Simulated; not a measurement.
## Sr2HN: phonon calculation

The run: phonon calculation of Sr2HN (R-3m, 4 atoms in the cell). Method and program: DFT, PBEsol, dispersion d4, plane waves, PAW, no spin polarisation.

The structure derives from a Materials Project entry.

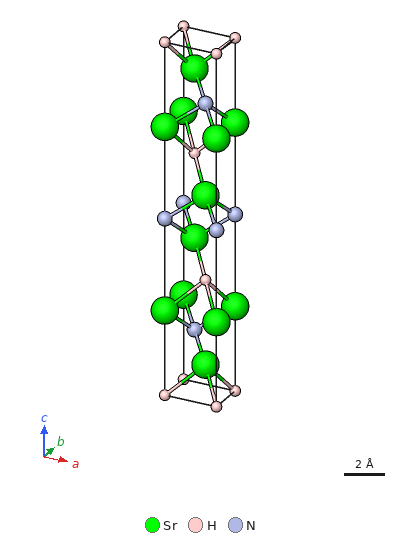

Figure 1. The structure (ball-and-stick view of the cell 3 times as large as that of the calculation, set on its symmetry axes, seen slightly off an axis). Near neighbours in the crystal (not all of them lie inside the picture): Sr has 3 H at 2.76 Å and 3 N at 2.54 Å; H has 6 Sr at 2.76 Å; N has 6 Sr at 2.54 Å.

Input
```yaml
crystal:
  lattice:
    - [1.86404380551, 1.07620619289, 6.18025016626]
    - [-1.86404380551, 1.07620619289, 6.18025016626]
    - [0.0, -2.15241238578, 6.18025016626]
  atoms:
    - { symbol: Sr, position: [0.760147359702, 0.760147359702, 0.760147359702] }
    - { symbol: Sr, position: [0.239852640298, 0.239852640298, 0.239852640298] }
    - { symbol: H, position: [0.0, 0.0, 0.0] }
    - { symbol: "N", position: [0.5, 0.5, 0.5] }
kpoints:
  mp_grid: { grid: [6, 6, 6] }
scf:
  occupations: { method: cold, width: 0.15 }
  convergence: { dr2_threshold: 1.0e-09 }
hamiltonian:
  xc: pbesol
  pseudopotentials: { kind: paw }
  dispersion: d4
phonons:
  supercell: [1, 1, 1]
```

Launched with:
```bash
dft run input.yaml --threads 1 --pin off --max-ram 3072MiB --backend cpu --events-out ev --progress --plain --runs-dir out
```

Output
```
Engine: dft, x86_64-unknown-linux-gnu
Pseudopotentials: kind: paw
Pseudopotential: Sr, paw, valence charge 10, recommended cutoff 420 eV (normal), Sr.paw
Pseudopotential: H, paw, valence charge 1, recommended cutoff 420 eV (normal), H.paw
Pseudopotential: N, paw, valence charge 5, recommended cutoff 420 eV (normal), N.paw
Functional definition: PBEsol
  exchange = pbesol_x
  correlation = pbesol_c
Crystal: 4 atoms, lattice volume = 74.389 Å³
Basis set: ecut = 420 eV, 1455 PW (Γ), exchange–correlation on 90×90×90 points (8 copies of the dense FFT grid, shifted against one another)
Bands: 17, of which v1, the nominal top of the filled ones, is band 13 counted from 1 (12 counted from 0)
Symmetry: 12 space group operations
k-points: 32 of 216
Non-local potential: Sr, projectors of the file, l = 0: 3, l = 1: 2, l = 2: 2
Non-local potential: H, projectors of the file, l = 0: 2, l = 1: 1
Non-local potential: N, projectors of the file, l = 0: 2, l = 1: 2, l = 2: 1
PAW form: soft (Blöchl's): semilocal exchange-correlation on the pseudo side does not see the compensation charge
PAW frozen core: Sr, regenerated for the run's functional, and the local potential with it (the file was generated under x = pbe(κ = 0.804, μ = 0.2195149727645171), c = pbe(β = 0.06672455060314922))
PAW frozen core: N, regenerated for the run's functional, and the local potential with it (the file was generated under x = pbe(κ = 0.804, μ = 0.2195149727645171), c = pbe(β = 0.06672455060314922))
PAW one-centre angular grid: Sr, 110 points (default); XC on 64 Gauss nodes
PAW one-centre angular grid: H, 110 points (default); XC on 64 Gauss nodes
PAW one-centre angular grid: N, 110 points (default); XC on 64 Gauss nodes
Initial density: superposition of atomic densities (neutral atoms: chi_scale 0, normalization atom), corrected by the library's trained network
Initial wavefunctions: pseudopotential atomic-orbital guess
Functional: x = pbesol(κ = 0.804, μ = 0.12345679012345678), c = pbesol(β = 0.046)
SCF iter   1: F=—  HF=-7381.714482 eV  |F-HF|=—  |Δ(HF+E_count)|=         —  Δρ=9.84e-3  dr2=8.64e-2  ethr=1.77e-3  ⟨swp⟩=8.5  Hψ=3548  notcnv=0
preconditioner: auto → none  [insulator: Δε(μ)=1.639 eV  Ē_g=13.613 eV  σ=0.150 eV  W_gap=1.00  n_scr=16 (ndim 8)  ℏωp=20.2 eV  f_vac=0.000  D(μ)=-0.00/eV (n_scr^D=0)  ε∞_Penn≈3.2]
SCF iter   2: F=—  HF=-7381.697763 eV  |F-HF|=—  |Δ(HF+E_count)|=   1.67e-2  S|Δr|=    0.00e0  Δρ=1.71e-3  dr2=1.88e-3  ethr=3.32e-4  ⟨swp⟩=2.0  Hψ=931  notcnv=0
SCF iter   3: F=—  HF=-7381.697489 eV  |F-HF|=—  |Δ(HF+E_count)|=   2.74e-4  S|Δr|=    0.00e0  Δρ=6.54e-4  dr2=2.41e-4  ethr=7.23e-6  ⟨swp⟩=2.1  Hψ=873  notcnv=0
SCF iter   4: F=—  HF=-7381.697494 eV  |F-HF|=—  |Δ(HF+E_count)|=   5.05e-6  S|Δr|=    0.00e0  Δρ=1.48e-4  dr2=1.18e-5  ethr=9.25e-7  ⟨swp⟩=2.9  Hψ=900  notcnv=0
SCF iter   5: F=—  HF=-7381.697482 eV  |F-HF|=—  |Δ(HF+E_count)|=   1.16e-5  S|Δr|=    0.00e0  Δρ=4.03e-5  dr2=7.11e-7  ethr=4.53e-8  ⟨swp⟩=2.4  Hψ=759  notcnv=0
SCF iter   6: F=—  HF=-7381.697514 eV  |F-HF|=—  |Δ(HF+E_count)|=   3.18e-5  S|Δr|=    0.00e0  Δρ=5.71e-6  dr2=2.48e-8  ethr=2.73e-9  ⟨swp⟩=2.0  Hψ=847  notcnv=0
SCF iter   7: F=—  HF=-7381.697514 eV  |F-HF|=—  |Δ(HF+E_count)|=   4.13e-9  S|Δr|=    0.00e0  Δρ=1.14e-6  dr2=7.10e-10  ethr=9.54e-11  ⟨swp⟩=2.1  Hψ=942  notcnv=0
SCF iter   8: F=—  HF=-7381.697514 eV  |F-HF|=—  |Δ(HF+E_count)|=  3.15e-10  S|Δr|=    0.00e0  Δρ=2.82e-7  dr2=6.39e-11  ethr=1.00e-12  ⟨swp⟩=6.3  Hψ=2688  notcnv=0
SCF iter   9: F=-7381.697514 eV  HF=-7381.697514 eV  |F-HF|=3.64e-12  |Δ(HF+E_count)|=  5.46e-12  S|Δr|=    0.00e0  Δρ=5.64e-8  dr2=2.85e-12  ethr=1.00e-12  ⟨swp⟩=4.9  Hψ=1909  notcnv=0
SCF 1 converged in 9 iterations: F = -7381.697514 eV  dr2 = 2.85e-12
  greatest PAW one-centre occupation: 0.987 electrons in one spin orbital (limit 2), on the Sr atom at site 1 (counted from 0), in its partial waves of l = 0
Symmetry: 2 space group operations
k-points: 68 of 216 (time reversal used)
Initial density: handed on by an earlier stage of this run
Initial wavefunctions: those handed on with the density
iter 1 solved again at ethr=2.92e-8 eV; its pass at ethr=3.10e-3 eV (dr2=7.58e-6 eV) is discarded
SCF iter   1: F=—  HF=-7381.697490 eV  |F-HF|=—  |Δ(HF+E_count)|=         —  Δρ=9.38e-5  dr2=8.63e-6  ethr=2.92e-8  ⟨swp⟩=2.0  Hψ=6927  notcnv=0
preconditioner: auto → none  [insulator: Δε(μ)=1.755 eV  Ē_g=13.644 eV  σ=0.150 eV  W_gap=1.00  n_scr=16 (ndim 8)  ℏωp=20.2 eV  f_vac=0.000  D(μ)=-0.00/eV (n_scr^D=0)  ε∞_Penn≈3.2]
SCF iter   2: F=—  HF=-7381.697479 eV  |F-HF|=—  |Δ(HF+E_count)|=   1.13e-5  S|Δr|=    0.00e0  Δρ=3.79e-5  dr2=1.41e-6  ethr=2.92e-8  ⟨swp⟩=2.0  Hψ=1409  notcnv=0
SCF iter   3: F=—  HF=-7381.697510 eV  |F-HF|=—  |Δ(HF+E_count)|=   3.12e-5  S|Δr|=    0.00e0  Δρ=1.45e-5  dr2=5.30e-7  ethr=5.40e-9  ⟨swp⟩=2.0  Hψ=1428  notcnv=0
SCF iter   4: F=—  HF=-7381.697510 eV  |F-HF|=—  |Δ(HF+E_count)|=   1.40e-7  S|Δr|=    0.00e0  Δρ=2.72e-6  dr2=2.98e-9  ethr=2.04e-9  ⟨swp⟩=2.0  Hψ=1428  notcnv=0
SCF iter   5: F=—  HF=-7381.697510 eV  |F-HF|=—  |Δ(HF+E_count)|=  1.33e-10  S|Δr|=    0.00e0  Δρ=4.22e-7  dr2=4.50e-11  ethr=1.14e-11  ⟨swp⟩=2.8  Hψ=2099  notcnv=0
SCF iter   6: F=-7381.697510 eV  HF=-7381.697510 eV  |F-HF|=9.09e-13  |Δ(HF+E_count)|=  1.82e-11  S|Δr|=    0.00e0  Δρ=7.56e-8  dr2=2.03e-12  ethr=1.00e-12  ⟨swp⟩=6.6  Hψ=5770  notcnv=0
SCF 2 converged in 6 iterations: F = -7381.697510 eV  dr2 = 2.03e-12
iter 1 solved again at ethr=3.81e-8 eV; its pass at ethr=3.10e-3 eV (dr2=9.90e-6 eV) is discarded
SCF iter   1: F=—  HF=-7381.697480 eV  |F-HF|=—  |Δ(HF+E_count)|=         —  Δρ=1.18e-4  dr2=1.17e-5  ethr=3.81e-8  ⟨swp⟩=3.0  Hψ=7276  notcnv=0
SCF iter   2: F=—  HF=-7381.697466 eV  |F-HF|=—  |Δ(HF+E_count)|=   1.39e-5  S|Δr|=    0.00e0  Δρ=5.52e-5  dr2=2.40e-6  ethr=3.81e-8  ⟨swp⟩=2.0  Hψ=1406  notcnv=0
SCF iter   3: F=—  HF=-7381.697499 eV  |F-HF|=—  |Δ(HF+E_count)|=   3.29e-5  S|Δr|=    0.00e0  Δρ=2.52e-5  dr2=5.86e-7  ethr=9.24e-9  ⟨swp⟩=2.0  Hψ=1428  notcnv=0
SCF iter   4: F=—  HF=-7381.697499 eV  |F-HF|=—  |Δ(HF+E_count)|=   7.34e-8  S|Δr|=    0.00e0  Δρ=5.51e-6  dr2=6.78e-9  ethr=2.25e-9  ⟨swp⟩=2.0  Hψ=1359  notcnv=0
SCF iter   5: F=—  HF=-7381.697499 eV  |F-HF|=—  |Δ(HF+E_count)|=   3.25e-9  S|Δr|=    0.00e0  Δρ=9.95e-7  dr2=2.37e-10  ethr=2.61e-11  ⟨swp⟩=2.8  Hψ=2114  notcnv=0
SCF iter   6: F=-7381.697499 eV  HF=-7381.697499 eV  |F-HF|=4.55e-12  |Δ(HF+E_count)|=  1.09e-11  S|Δr|=    0.00e0  Δρ=1.03e-7  dr2=5.98e-12  ethr=1.00e-12  ⟨swp⟩=5.0  Hψ=6760  notcnv=0
SCF 3 converged in 6 iterations: F = -7381.697499 eV  dr2 = 5.98e-12
iter 1 solved again at ethr=1.03e-7 eV; its pass at ethr=3.10e-3 eV (dr2=2.67e-5 eV) is discarded
SCF iter   1: F=—  HF=-7381.697472 eV  |F-HF|=—  |Δ(HF+E_count)|=         —  Δρ=1.40e-4  dr2=1.73e-5  ethr=1.03e-7  ⟨swp⟩=3.0  Hψ=8452  notcnv=0
preconditioner: auto → none  [insulator: Δε(μ)=1.747 eV  Ē_g=13.642 eV  σ=0.150 eV  W_gap=1.00  n_scr=16 (ndim 8)  ℏωp=20.2 eV  f_vac=0.000  D(μ)=-0.00/eV (n_scr^D=0)  ε∞_Penn≈3.2]
SCF iter   2: F=—  HF=-7381.697459 eV  |F-HF|=—  |Δ(HF+E_count)|=   1.32e-5  S|Δr|=    0.00e0  Δρ=4.77e-5  dr2=8.40e-7  ethr=6.65e-8  ⟨swp⟩=2.2  Hψ=1586  notcnv=0
SCF iter   3: F=—  HF=-7381.697489 eV  |F-HF|=—  |Δ(HF+E_count)|=   2.97e-5  S|Δr|=    0.00e0  Δρ=2.01e-5  dr2=1.39e-7  ethr=3.23e-9  ⟨swp⟩=2.2  Hψ=1888  notcnv=0
SCF iter   4: F=—  HF=-7381.697489 eV  |F-HF|=—  |Δ(HF+E_count)|=   2.85e-9  S|Δr|=    0.00e0  Δρ=3.15e-6  dr2=1.99e-8  ethr=5.36e-10  ⟨swp⟩=2.9  Hψ=2040  notcnv=0
SCF iter   5: F=—  HF=-7381.697489 eV  |F-HF|=—  |Δ(HF+E_count)|=   3.86e-9  S|Δr|=    0.00e0  Δρ=1.29e-6  dr2=1.76e-9  ethr=7.65e-11  ⟨swp⟩=2.0  Hψ=1428  notcnv=0
SCF iter   6: F=—  HF=-7381.697489 eV  |F-HF|=—  |Δ(HF+E_count)|=  8.91e-11  S|Δr|=    0.00e0  Δρ=4.27e-7  dr2=6.86e-11  ethr=6.78e-12  ⟨swp⟩=2.0  Hψ=1435  notcnv=0
SCF iter   7: F=-7381.697489 eV  HF=-7381.697489 eV  |F-HF|=1.82e-12  |Δ(HF+E_count)|=  4.18e-11  S|Δr|=    0.00e0  Δρ=9.89e-8  dr2=5.13e-12  ethr=1.00e-12  ⟨swp⟩=7.0  Hψ=5925  notcnv=0
SCF 4 converged in 7 iterations: F = -7381.697489 eV  dr2 = 5.13e-12
  greatest PAW one-centre occupation: 0.987 electrons in one spin orbital (limit 2), on the Sr atom at site 0 (counted from 0), in its partial waves of l = 0
iter 1 solved again at ethr=7.35e-12 eV; its pass at ethr=3.10e-3 eV (dr2=1.91e-9 eV) is discarded
SCF iter   1: F=—  HF=-7381.697519 eV  |F-HF|=—  |Δ(HF+E_count)|=         —  Δρ=1.24e-6  dr2=4.84e-10  ethr=7.35e-12  ⟨swp⟩=3.0  Hψ=8576  notcnv=0
preconditioner: auto → none  [insulator: Δε(μ)=1.756 eV  Ē_g=13.644 eV  σ=0.150 eV  W_gap=1.00  n_scr=16 (ndim 8)  ℏωp=20.2 eV  f_vac=0.000  D(μ)=-0.00/eV (n_scr^D=0)  ε∞_Penn≈3.2]
SCF iter   2: F=—  HF=-7381.697510 eV  |F-HF|=—  |Δ(HF+E_count)|=   9.51e-6  S|Δr|=    0.00e0  Δρ=5.36e-7  dr2=7.98e-11  ethr=1.86e-12  ⟨swp⟩=2.0  Hψ=1954  notcnv=0
SCF iter   3: F=—  HF=-7381.697510 eV  |F-HF|=—  |Δ(HF+E_count)|=  3.64e-12  S|Δr|=    0.00e0  Δρ=2.16e-7  dr2=1.03e-11  ethr=1.00e-12  ⟨swp⟩=1.0  Hψ=1156  notcnv=0
SCF iter   4: F=-7381.697510 eV  HF=-7381.697510 eV  |F-HF|=9.09e-13  |Δ(HF+E_count)|=  2.73e-12  S|Δr|=    0.00e0  Δρ=2.33e-8  dr2=8.36e-13  ethr=1.00e-12  ⟨swp⟩=6.0  Hψ=5240  notcnv=0
SCF 5 converged in 4 iterations: F = -7381.697510 eV  dr2 = 8.36e-13
SCF converged after 9 iterations
Stability not checked: this state was not tested for a lower state beside it, because cold or Methfessel-Paxton smearing, or corrected tetrahedra, fill the levels in a way that the test cannot read (fill_not_monotonic; see scf.lower_state_search)
Free energy (F): -7381.697514 eV
Harris-Foulkes:  -7381.697514 eV  (|F-HF|=3.64e-12)
Internal energy: -7381.697514 eV  (E = F + TS)
E sigma→0 (E₀):  -7381.697514 eV
Fermi energy:    8.396744 eV
Step filling:    the computed levels leave a gap of 1.7550 eV = 11.7 smearing widths at the electron count; against every level under it full and every level over it empty, smearing changes F+E_penalty+E_count by -4.30e-17 meV and its σ→0 estimate by -3.56e-15 meV
--- Per-component energies (eV) ---
  E_band       = -157.162785
  E_kinetic    = 635.841802
  E_local      = -1572.435789  (includes V_loc(G=0)·N_el)
  E_nonlocal   = 453.991880
  E_hartree    = 420.269079
  E_xc         = -413.594881
  E_vxc        = -413.138388  (∫ρ·V_xc dr)
  E_paw        = -5411.155627  (= ΣΔE_a)
  E_vpaw       = -101.959431  (= ΣTr[D̂ρ^β])
  E_aug_tail   = -0.000988  (compensation charges beyond the density's cutoff)
  E_ewald      = -1494.494390
  E_disp       = -0.415393  (pairwise vdW)
  E_core_change = 0.296794  (= ΣΔE_core)
  E_smearing   = 0.000000  (= −TS)
  E_closure    = -0.000000  (closes the sum)
  Σ components = -7381.697514   (vs F -7381.697514, Δ=0.00e0)
--- Forces (eV/Å), atoms counted from 1 ---
  atom   1  Sr     0.00000000     0.00000000     0.00728839
  atom   2  Sr     0.00000000    -0.00000000    -0.00728839
  atom   3  H      0.00000000     0.00000000     0.00000000
  atom   4  N     -0.00000000     0.00000000    -0.00000000
  max |Σ_I F_I| component: 2.31e-18 eV/Å
--- Band table (eV; the first three rows and the last of 32) ---
  k-point 0: bands = ["-26.0865", "-25.9630", "-8.9422", "-7.9007", "-7.9007", "-7.8300", "-7.7965", "-7.7965", "-2.9766", "3.8638", "5.7613", "7.1662", "7.1662", "11.8690", "12.1473", "12.1967", "12.1967"]
  k-point 1: bands = ["-26.0625", "-25.9548", "-8.8629", "-8.1108", "-7.9915", "-7.9540", "-7.8387", "-7.8205", "-2.8547", "3.9287", "6.1740", "7.2044", "7.2500", "10.9310", "11.3402", "12.1971", "12.4177"]
  k-point 2: bands = ["-26.0093", "-25.9431", "-8.7907", "-8.4393", "-8.2313", "-8.0513", "-7.9274", "-7.8749", "-2.7411", "4.3946", "6.6155", "7.0725", "7.3613", "9.8459", "10.4147", "12.0952", "12.9085"]
  k-point 31: bands = ["-26.0700", "-25.9801", "-8.7519", "-8.0826", "-7.8840", "-7.8840", "-7.8138", "-7.8138", "-2.8748", "3.5740", "6.7288", "7.2043", "7.2043", "9.6355", "12.2755", "12.3844", "12.3844"]
--- Phonons: 4 displaced members + reference (amplitude 0.0025 Å, Σ member SCF iterations 23) ---
  symmetry images taken by strict's conditions (phonons.symmetry_images: auto; settled by no image being taken that strict refuses)
  ASR residual: 5.327e-4 → 0.000e0 eV/Å²; symmetrization residual: 1.453e-4 eV/Å²
  pairwise dispersion correction: d4 (s6 = 1.0, s8 = 1.71885698, s9 = 1.0, a1 = 0.47901421, a2_bohr = 5.96771589), with the weights of each atom's references fixed at the reference crystal's, and the forces and stress that the weights' published response gives there kept as a pressure on the atom's counted neighbours (hamiltonian.dispersion)
  largest component of a force at the reference: 7.3e-3 eV/Å
  ASR residual per site (eV/Å²): 4.06e-4 4.06e-4 3.39e-4 5.33e-4
  Γ frequencies (cm⁻¹): 0.00 0.00 0.00 110.00 110.00 205.65 251.99 251.99 365.25 538.51 538.51 741.29
  density of states and harmonic sums: on the 19×19×19 q-mesh, interpolated from the force constants of a 1×1×1 supercell (no non-analytic term)
  largest difference from the sums on the solved wave vectors: F 5.71e-1 eV, S 8.30e-4 and C_V 2.58e-4 eV/K
  zero-point energy: 0.207365 eV/cell   skipped modes (ω ≤ 0): 3   left out of the sums: 3.64e-5 of the cell's modes: C_V's classical limit lies that fraction below 3 k_B per atom; for a crystal, a wire or a layer, F and S can be off by more, and a phonons.interpolated_qmesh denser along its periods is the remedy for the sampling
```

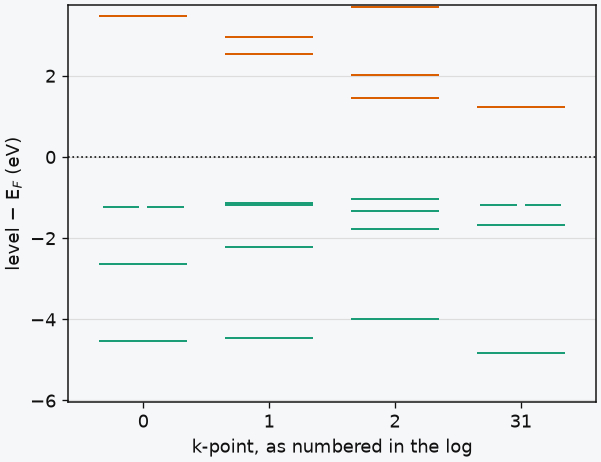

Figure 2. Kohn–Sham levels near the Fermi level (dotted) at the few k-points that the log prints; levels within 0.02 eV of each other stand side by side. Among these points the highest filled and lowest empty levels are 2.27 eV apart; the gap on the full mesh, 1.75 eV, has an edge at a point that isn't printed.

Key numbers

| quantity | value |
| --- | --- |
| outcome | converged |
| space group (tolerance 0.01 Å) | R-3m (166) |
| electrons treated | 26 |
| free energy | −7381.6975 eV |
| Fermi energy | 8.397 eV |
| gap on the k-point mesh | 1.75 eV |
| largest force (length of the vector) | 0.007 eV/Å |
| hardware | 1 thread of Intel Xeon @ 2.90GHz (Ice Lake), 64 GiB of memory available, shared host |
| wall time | 27 s |
| peak memory | 0.48 GiB |

Settings chosen away from the usual ones: hamiltonian.dispersion = "d4", scf.occupations.method = "cold", scf.occupations.width = 0.15, scf.convergence.dr2_threshold = 1e-09.
